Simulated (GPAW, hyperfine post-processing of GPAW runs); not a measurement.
# Reading the 11B spectrum of FeBO3

Calculated values: DFT, revPBE+U, plane-wave PAW, GPAW setups, collinear spin, scalar-relativistic (GPAW), contact and point-dipole shifts scaled to 340 K with Θ = 0 K (a pure Curie law); spin-only moments, above the ordering temperature.

```xyz
10
Lattice="2.4990 -4.3251 0.0000 2.4990 4.3251 0.0000 -0.0438 0.0000 5.4628" Properties=species:S:1:pos:R:3 pbc="T T T"
Fe    2.4654   -3.2443    4.0939
Fe    2.4888   -3.2443    1.3689
O     1.3019    1.8350    0.0085
O     3.6523    1.8350    5.4543
O     1.2803    0.3267    2.7392
O     3.6739    0.3267    2.7236
O     2.4990    3.9048    0.0000
O     2.4771   -1.7422    2.7314
B     2.4990    2.5233    0.0000
B     2.4771   -0.3611    2.7314
```

11B MAS at 2.35 T (32.1 MHz), 60 kHz, 340 K; contact and dipolar shift alone, no orbital or quadrupolar part; lines under 1.5 % of the strongest are left out. Lines of the NMR spectrum (strongest = 100):

```csv
position (ppm),intensity
6898.0,2.5
7041.1,2.6
8766.7,100
8909.8,100
10635.4,3.0
10778.5,3.1
```

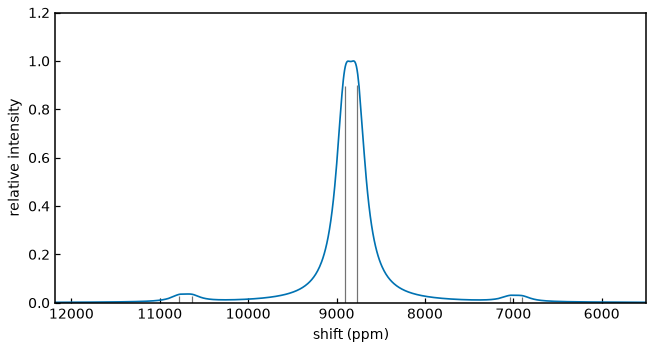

The NMR spectrum, broadened with Lorentzians of width 234 ppm; bars mark the lines.

**Question.** Which lines are isotropic ones rather than spinning sidebands, and which B atoms give them?

Sidebands are spaced by 1869 ppm (the spinning rate over the resonance of 32.1 MHz). An isotropic line need not be the tallest: it is the area-weighted centre of its own family of sidebands, and the one that stays put when the rate is changed. Isotropic shifts: 8767 ppm for atom 9 (6 Fe through links of 137° (6)), reduced anisotropy -1194 ppm; 8910 ppm for atom 10 (6 Fe through links of 137° (6)), reduced anisotropy -1217 ppm. The families' total areas stand as 1:1; where areas are equal the match rests on the calculation.

Cost of the run (GPAW, SCF, revPBE+U, spin-polarised, FeBO3, 10 atoms, k-mesh 5×5×4, cutoff 500 eV): 1.8 min of wall time on 4 MPI ranks of Arm Neoverse V1, shared host.

[Logs are printed without paths, hosts, clocks, repeated set-up lines and the standing remarks that a program may print on its own settings, such as how far it seeks lower states.]

[Hosts, paths, dates, database ids (printed as entryN), source tags and the programs' standing remarks are cut or masked in the printed files.]
